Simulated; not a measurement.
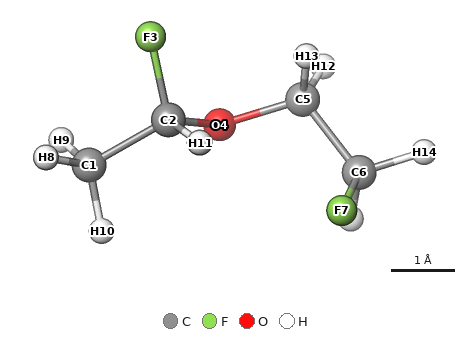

*The structure as given in the input (ball-and-stick view, seen at a tilt; atoms are numbered from 1 in the order of the input).*

Bond lengths as drawn: C–C 1.50 Å, C–F 1.38 to 1.39 Å, C–H 1.09 to 1.10 Å and C–O 1.38 to 1.41 Å.

**C4H8F2O: molecular dynamics (part 1 of 2)**

The run: molecular dynamics of C4H8F2O, SMILES CC(F)OCCF. Method and program: RKS PBE-d4/def2-SVP.

The geometry comes from this level: PBE0-D4/def2-TZVP. Figures and captions count atoms from 1; the log counts them from 0 in places.

## Input file
```yaml
crystal:
  periodic: [false, false, false]
  atoms:
    - {symbol: C, position_ang: [-1.270354, -0.814493, 1.744928]}
    - {symbol: C, position_ang: [-1.012971, -0.076675, 0.465699]}
    - {symbol: F, position_ang: [-2.171214, -0.092095, -0.308256]}
    - {symbol: O, position_ang: [-0.004224, -0.709288, -0.225367]}
    - {symbol: C, position_ang: [0.527847, 0.016978, -1.315657]}
    - {symbol: C, position_ang: [1.809654, 0.709811, -0.949312]}
    - {symbol: F, position_ang: [1.568142, 1.736903, -0.052217]}
    - {symbol: H, position_ang: [-2.121184, -0.372751, 2.263523]}
    - {symbol: H, position_ang: [-1.486292, -1.860691, 1.523744]}
    - {symbol: H, position_ang: [-0.391186, -0.759266, 2.387717]}
    - {symbol: H, position_ang: [-0.782868, 0.983162, 0.623098]}
    - {symbol: H, position_ang: [0.736440, -0.700389, -2.115107]}
    - {symbol: H, position_ang: [-0.202967, 0.736537, -1.697987]}
    - {symbol: H, position_ang: [2.275984, 1.140908, -1.841178]}
    - {symbol: H, position_ang: [2.503293, 0.010550, -0.474227]}
basis:
  gaussian: {orbitals: def2-SVP}
hamiltonian: {xc: {name: PBE}, dispersion: d4}
md: {timestep: 2 fs, n_steps: 20, ensemble: nvt_nose_hoover, temperature: 700, initial_velocities: maxwell_boltzmann, seed: 334}
```

Hardware: 4 threads of Arm Neoverse V2, 23 GiB of memory available, shared host.

Launch command:
```bash
dft run in.yaml --threads 4 --pin off --events-out ev --progress --plain --max-ram 11315MiB
```

## What the program printed
```
Functional definition: PBE
  name "PBE"
  cite "Perdew, Burke & Ernzerhof, Phys. Rev. Lett. 77, 3865 (1996) doi:10.1103/PhysRevLett.77.3865"
  parent pbe
  parameter kappa = 0.804
  parameter beta = 0.06672455060314922
  exchange = pbe_x(kappa = kappa, mu = beta*pi^2/3)
  correlation = pbe_c(beta = beta)
1535 factors; their error is unknown
mean field evaluation 1: about -11727.7609 eV, gradient 6.3e1 eV
mean field evaluation 2: about -11720.0638 eV, gradient 8.4e1 eV
mean field evaluation 4: about -11737.0838 eV, gradient 6.2e0 eV
mean field evaluation 8: about -11737.0592 eV, gradient 3.1e-1 eV
mean field evaluation 16: about -11737.0594 eV, gradient 2.6e-4 eV
mean field -11737.05943267 eV, -431.3289784861 hartree, gradient 3.1e-5 eV, S^2 0.000000; 0 other end points of the search recorded, 0 dependent functions left out
the calculation of the forces begins
reference -11737.05946584 eV, -431.3289797049 hartree; 29, 29 occupied and 109, 109 virtual orbitals, 1535 factors
md step     0: t =     0.00 fs  T =   700.0 K  F+E_penalty+E_count = -11737.32349807 eV  E_kin = 1.176266 eV  conserved = -11736.14723208 eV  (29 SCF iters)
these checks for a lower state are left out or cut short: starts, cluster_reference, orbital_swaps, neighbouring_geometries, increment
1535 factors; their error is unknown
mean field -11736.81575180 eV, -431.3200233791 hartree, gradient 6.5e-6 eV, S^2 0.000000; 0 other end points of the search recorded, 0 dependent functions left out
[... from here on the field's lines of each further geometry are left out, up to the last ...]
md step     1: t =     2.00 fs  T =   576.6 K  F+E_penalty+E_count = -11737.08005227 eV  E_kin = 0.968872 eV  conserved = -11736.11119746 eV  (30 SCF iters, 5 dispersion substeps)
md step     2: t =     4.00 fs  T =   337.7 K  F+E_penalty+E_count = -11736.66194221 eV  E_kin = 0.567382 eV  conserved = -11736.09469814 eV  (30 SCF iters, 5 dispersion substeps)
md step     3: t =     6.00 fs  T =   182.6 K  F+E_penalty+E_count = -11736.39108637 eV  E_kin = 0.306844 eV  conserved = -11736.08461662 eV  (30 SCF iters, 5 dispersion substeps)
md step     4: t =     8.00 fs  T =   186.6 K  F+E_penalty+E_count = -11736.39831720 eV  E_kin = 0.313570 eV  conserved = -11736.08547714 eV  (31 SCF iters, 5 dispersion substeps)
md step     5: t =    10.00 fs  T =   354.4 K  F+E_penalty+E_count = -11736.70097737 eV  E_kin = 0.595602 eV  conserved = -11736.10690191 eV  (31 SCF iters, 5 dispersion substeps)
md step     6: t =    12.00 fs  T =   510.4 K  F+E_penalty+E_count = -11736.97867939 eV  E_kin = 0.857688 eV  conserved = -11736.12406320 eV  (30 SCF iters, 5 dispersion substeps)
md step     7: t =    14.00 fs  T =   489.1 K  F+E_penalty+E_count = -11736.93199124 eV  E_kin = 0.821923 eV  conserved = -11736.11512193 eV  (30 SCF iters, 5 dispersion substeps)
md step     8: t =    16.00 fs  T =   383.4 K  F+E_penalty+E_count = -11736.73727294 eV  E_kin = 0.644300 eV  conserved = -11736.09994048 eV  (30 SCF iters, 5 dispersion substeps)
md step     9: t =    18.00 fs  T =   285.7 K  F+E_penalty+E_count = -11736.57663611 eV  E_kin = 0.480008 eV  conserved = -11736.10526787 eV  (30 SCF iters, 5 dispersion substeps)
md step    10: t =    20.00 fs  T =   244.7 K  F+E_penalty+E_count = -11736.48628511 eV  E_kin = 0.411141 eV  conserved = -11736.08532307 eV  (31 SCF iters, 5 dispersion substeps)
md step    11: t =    22.00 fs  T =   314.8 K  F+E_penalty+E_count = -11736.62685094 eV  E_kin = 0.528932 eV  conserved = -11736.10997764 eV  (30 SCF iters, 5 dispersion substeps)
md step    12: t =    24.00 fs  T =   372.2 K  F+E_penalty+E_count = -11736.72627446 eV  E_kin = 0.625457 eV  conserved = -11736.11544450 eV  (30 SCF iters, 5 dispersion substeps)
md step    13: t =    26.00 fs  T =   373.6 K  F+E_penalty+E_count = -11736.71028862 eV  E_kin = 0.627820 eV  conserved = -11736.10013144 eV  (31 SCF iters, 5 dispersion substeps)
md step    14: t =    28.00 fs  T =   376.6 K  F+E_penalty+E_count = -11736.72388453 eV  E_kin = 0.632887 eV  conserved = -11736.11196256 eV  (30 SCF iters, 5 dispersion substeps)
md step    15: t =    30.00 fs  T =   367.1 K  F+E_penalty+E_count = -11736.68471117 eV  E_kin = 0.616901 eV  conserved = -11736.09229513 eV  (31 SCF iters, 5 dispersion substeps)
md step    16: t =    32.00 fs  T =   405.8 K  F+E_penalty+E_count = -11736.76442615 eV  E_kin = 0.681896 eV  conserved = -11736.11093642 eV  (30 SCF iters, 5 dispersion substeps)
md step    17: t =    34.00 fs  T =   440.2 K  F+E_penalty+E_count = -11736.82081362 eV  E_kin = 0.739757 eV  conserved = -11736.11401504 eV  (30 SCF iters, 5 dispersion substeps)
md step    18: t =    36.00 fs  T =   402.7 K  F+E_penalty+E_count = -11736.74194474 eV  E_kin = 0.676659 eV  conserved = -11736.10301346 eV  (31 SCF iters, 5 dispersion substeps)
md step    19: t =    38.00 fs  T =   364.7 K  F+E_penalty+E_count = -11736.67208669 eV  E_kin = 0.612865 eV  conserved = -11736.10153060 eV  (31 SCF iters, 5 dispersion substeps)
the calculation of the forces begins
reference -11736.33485885 eV, -431.3023508894 hartree; 29, 29 occupied and 109, 109 virtual orbitals, 1535 factors
1535 factors; their error is unknown
mean field evaluation 192: about -11736.4224 eV, gradient 5.2e-2 eV
mean field -11736.33482586 eV, -431.3023496769 hartree, gradient 3.0e-5 eV, S^2 0.000000; 1 other end points of the search recorded, 0 dependent functions left out
the calculation of the forces begins
reference -11736.33485885 eV, -431.3023508894 hartree; 29, 29 occupied and 109, 109 virtual orbitals, 1535 factors
md step    20: t =    40.00 fs  T =   316.6 K  F+E_penalty+E_count = -11736.59945268 eV  E_kin = 0.531960 eV  conserved = -11736.11410743 eV  (31 SCF iters, 5 dispersion substeps)
```

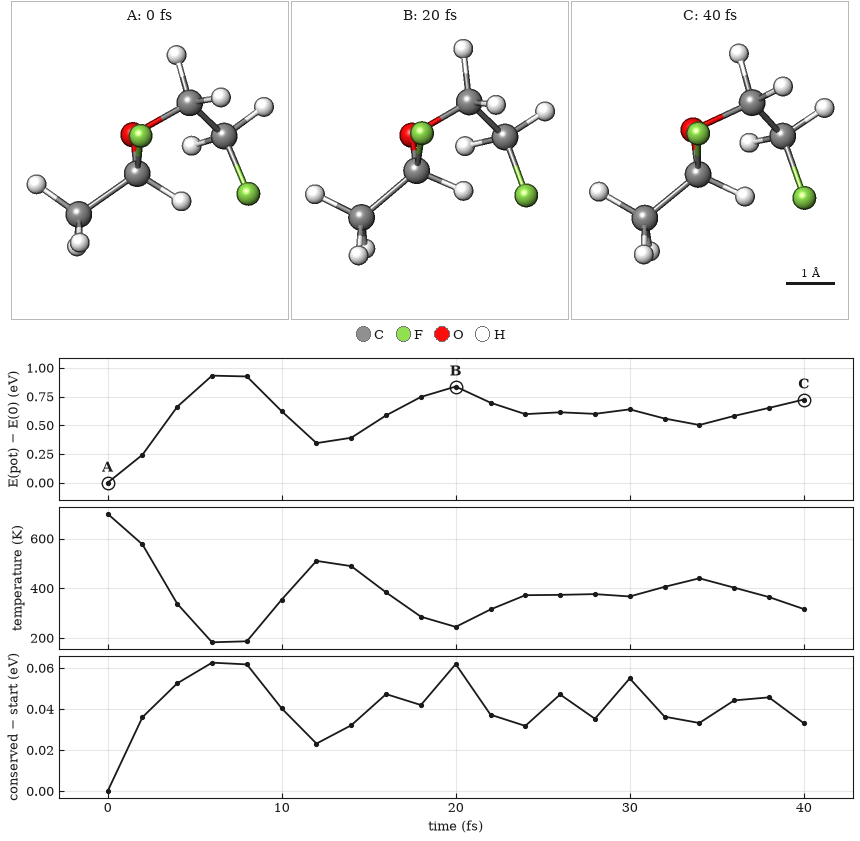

*Frames of the molecular dynamics (ball-and-stick, seen at a tilt) above the curves, on which the letters mark them.*

The trajectory kept here has 21 frames over 40 fs. The temperature starts at 700 K, ranges from 183 to 700 K and averages 362 K over the second half. The potential energy ends 0.724 eV above its first value. The conserved quantity stays within 0.063 eV. After an unweighted best fit of the last frame on the first, the root-mean-square displacement is 0.15 Å.

```
Total energy: -11736.59948567 eV, -431.3120757457 hartree
Atom 0 at    -1.148389    -0.690890     1.763157 Å, force    -1.067275    -0.572704     1.889695 eV/Å
Atom 1 at    -1.045233    -0.046089     0.469657 Å, force     0.788573    -0.313052    -3.133199 eV/Å
Atom 2 at    -2.184929    -0.159132    -0.334876 Å, force    -0.724187     0.321567     0.742933 eV/Å
Atom 3 at    -0.068293    -0.735233    -0.320610 Å, force     0.197685     0.597096     0.584111 eV/Å
Atom 4 at     0.515288     0.063446    -1.342446 Å, force     0.620764    -2.570674    -1.237847 eV/Å
Atom 5 at     1.851798     0.672271    -0.937765 Å, force    -2.931014     1.039834     1.957070 eV/Å
Atom 6 at     1.539678     1.698497     0.057673 Å, force     0.794949    -1.041902    -0.634269 eV/Å
Atom 7 at    -1.895062    -0.239590     2.454629 Å, force    -0.465700     0.026980    -0.581741 eV/Å
Atom 8 at    -1.400359    -1.767043     1.642578 Å, force     0.337136     0.104576     0.160179 eV/Å
Atom 9 at    -0.262858    -0.489776     2.369890 Å, force     0.880360    -0.444132    -0.124777 eV/Å
Atom 10 at    -0.773737     1.009251     0.498235 Å, force     0.017455     0.766160     0.230896 eV/Å
Atom 11 at     0.858335    -0.695397    -2.165670 Å, force    -0.536890     0.704745     0.869552 eV/Å
Atom 12 at    -0.235054     0.688565    -1.928464 Å, force     0.617082     0.118029     0.908027 eV/Å
Atom 13 at     2.064096     1.204783    -1.830534 Å, force     1.639587     0.806995    -1.314743 eV/Å
Atom 14 at     2.566347    -0.077230    -0.511556 Å, force    -0.168524     0.456481    -0.315886 eV/Å
Dipole moment:     0.277363    -0.007972    -0.048009 e Å
```

## Trajectory as extended XYZ (Å, eV, eV/Å), 14 of the 21 frames kept, from step=0 to step=20
```
15
Properties=species:S:1:pos:R:3:forces:R:3 step=0 time_fs=0.0 energy=-11737.32350 temperature=700.0
C    -1.2704   -0.8145    1.7449    0.0895   0.1759  -0.1208
C    -1.0130   -0.0767    0.4657   -0.1873  -0.2378  -0.0325
F    -2.1712   -0.0921   -0.3083   -0.4268   0.0325  -0.2438
O    -0.0042   -0.7093   -0.2254    0.2814  -0.4268   0.0734
C     0.5278    0.0170   -1.3157    0.1711  -0.1069   0.2620
C     1.8097    0.7098   -0.9493   -0.3048   0.2980   0.1969
F     1.5681    1.7369   -0.0522   -0.1251   0.2720   0.2821
H    -2.1212   -0.3728    2.2635   -0.4301   0.2053   0.2750
H    -1.4863   -1.8607    1.5237   -0.1054  -0.5260  -0.1205
H    -0.3912   -0.7593    2.3877    0.4342  -0.0053   0.3546
H    -0.7829    0.9832    0.6231    0.1870   0.6169   0.1441
H     0.7364   -0.7004   -2.1151    0.0923  -0.3583  -0.4639
H    -0.2030    0.7365   -1.6980   -0.3716   0.3720  -0.2445
H     2.2760    1.1409   -1.8412    0.2996   0.1573  -0.5495
H     2.5033    0.0106   -0.4742    0.3961  -0.4688   0.1875
15
Properties=species:S:1:pos:R:3:forces:R:3 step=2 time_fs=4.0 energy=-11736.66194 temperature=337.7
C    -1.2510   -0.7989    1.7581    0.7328  -0.2824  -0.5884
C    -1.0390   -0.0760    0.4535    0.8853   0.0006   0.6237
F    -2.1890   -0.0862   -0.3230    0.1775   0.0168  -0.1363
O     0.0395   -0.7379   -0.2255   -2.2743   1.4346   0.5896
C     0.4817    0.0437   -1.3178    2.3035  -1.1424  -0.0026
C     1.8012    0.6672   -0.9437    1.7886   2.2687  -0.8945
F     1.5612    1.7484   -0.0303    0.4378  -0.9572  -0.6921
H    -2.1456   -0.3019    2.1996    0.5506  -0.3561   0.6528
H    -1.4205   -1.8840    1.5608   -0.2218   0.2547   0.0861
H    -0.2198   -0.7292    2.2378   -1.2765   0.1540   0.3843
H    -0.8171    1.0209    0.7425    0.0564  -0.8921  -0.9315
H     0.8203   -0.7254   -2.0387   -0.5143   0.1223  -0.8047
H    -0.2015    0.8100   -1.7535   -0.1438  -0.4342   0.2264
H     2.3540    1.0822   -1.9085   -1.1845  -0.1510   1.2091
H     2.6638    0.0274   -0.5554   -1.3175  -0.0361   0.2782
15
Properties=species:S:1:pos:R:3:forces:R:3 step=3 time_fs=6.0 energy=-11736.39109 temperature=182.6
C    -1.2376   -0.7919    1.7620    0.0565  -0.5180  -0.8295
C    -1.0484   -0.0755    0.4499    0.9286  -0.6990   0.5573
F    -2.1976   -0.0832   -0.3309    0.3882  -0.0266  -0.0427
O     0.0544   -0.7479   -0.2237   -2.8801   1.9094   0.4905
C     0.4681    0.0535   -1.3168    3.0097  -2.0843  -0.9538
C     1.8045    0.6561   -0.9452    1.0458   2.2322  -0.1986
F     1.5588    1.7517   -0.0210    0.5931  -1.2052  -0.8994
H    -2.1401   -0.2789    2.2057    0.9171  -0.5750   0.5799
H    -1.4004   -1.8946    1.5811   -0.2072   0.6445   0.1534
H    -0.1940   -0.7063    2.1834   -1.0429   0.1717   0.7160
H    -0.8306    0.9969    0.7573    0.1821  -0.3906  -1.0029
H     0.8450   -0.7548   -2.0639   -1.0285   1.1363   0.0536
H    -0.2167    0.8346   -1.7758    0.1768  -0.8723   0.5476
H     2.3317    1.0415   -1.8773   -0.7365   0.4480   0.3249
H     2.6846    0.0290   -0.5803   -1.4027  -0.1709   0.5036
```
